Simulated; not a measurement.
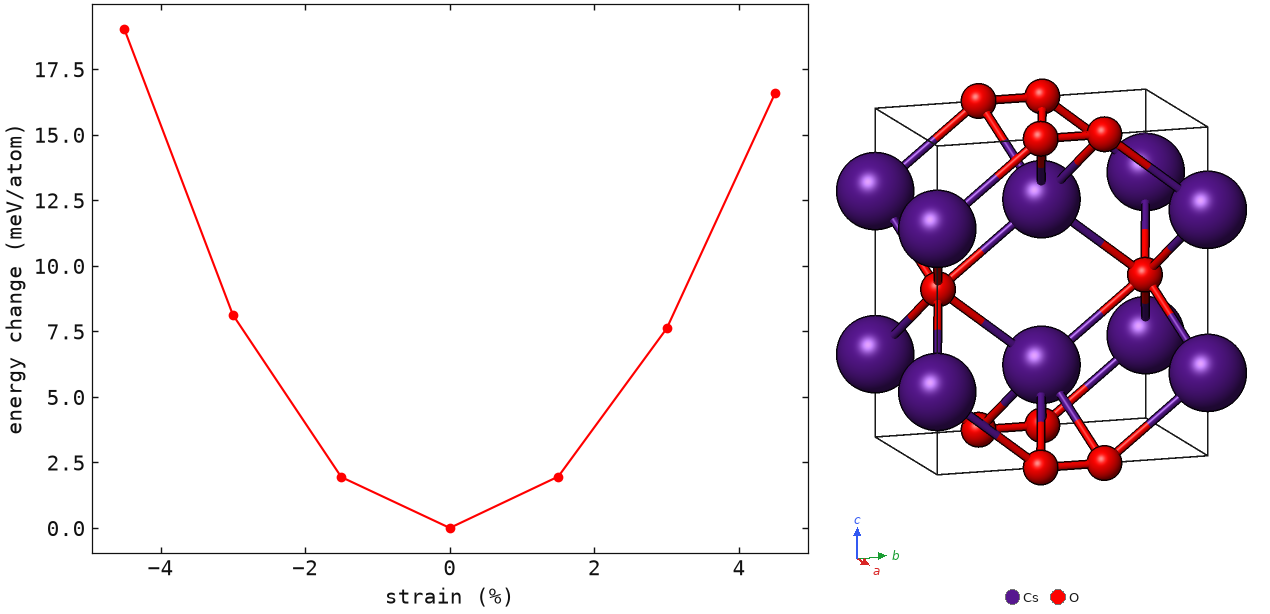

Calculation: energy, stress and cell of a relaxed crystal along a series of strains, atoms and what the cell freedom names relaxed within the symmetry; plane waves with PAW datasets, Γ-centred k mesh; energies extrapolated to zero smearing. Level: LDA, no spin polarisation.

```tsv
setting	value
wave cutoff	420 eV
k mesh	8×6×4
occupations	Gaussian
smearing width	0.02 eV
strain kind	biaxial in the ab plane
cell freedom	length and tilt of c free
```

Cell as given: a = 4.188 Å, b = 6.207 Å, c = 7.299 Å, α = 90.00°, β = 90.00°, γ = 90.00°; 8 atoms.

Figure. Energy change against strain for CsO, space group Immm (No. 71). The cell is drawn beside the plot.

The energy rises on both sides of the starting structure, which is therefore a minimum along this path. The energy change is 19.02 meV/atom at strain −4.5 % and 16.59 meV/atom at 4.5 %; the lowest computed point is at strain 0.0 % (0.00 meV/atom), and no other minimum shows.

One of the inputs:
```
crystal:
  lattice:
    - [4.187840337, 0.0, 0.0]
    - [0.0, 6.2067185492, 0.0]
    - [0.0, 0.0, 7.2987870225]
  atoms:
    - { symbol: Cs, position: [0.0, 0.0, 0.2519378276] }
    - { symbol: Cs, position: [0.0, 0.0, 0.7480621724] }
    - { symbol: Cs, position: [0.5, 0.5, 0.7519378276] }
    - { symbol: Cs, position: [0.5, 0.5, 0.2480621724] }
    - { symbol: O, position: [0.5, 0.1176933171, 0.5] }
    - { symbol: O, position: [0.5, 0.8823066829, 0.5] }
    - { symbol: O, position: [0.0, 0.6176933171, 0.0] }
    - { symbol: O, position: [0.0, 0.3823066829, 0.0] }
basis:
  ecutwfc: 420
kpoints:
  mp_grid: { grid: [8, 6, 4] }
hamiltonian:
  xc: lda
scf:
  occupations: { method: gaussian, width: 0.02 }
output:
  forces: true
  stress: true
  eigenvalues: true
```

Run as:
```bash
dft run input.yaml --threads 1 --pin off --max-ram 2560MiB --backend cpu --events-out ev --progress --plain --runs-dir out
```

Wall time of the runs with 8 atoms in the input: LDA single point, 22 s; LDA cell relaxation (6 runs), 2.9 to 3.6 min each. They ran on one thread of Intel Xeon Platinum 8375C (Ice Lake). Each time covers all that its run computed. The hosts were shared, and the program was a development build.
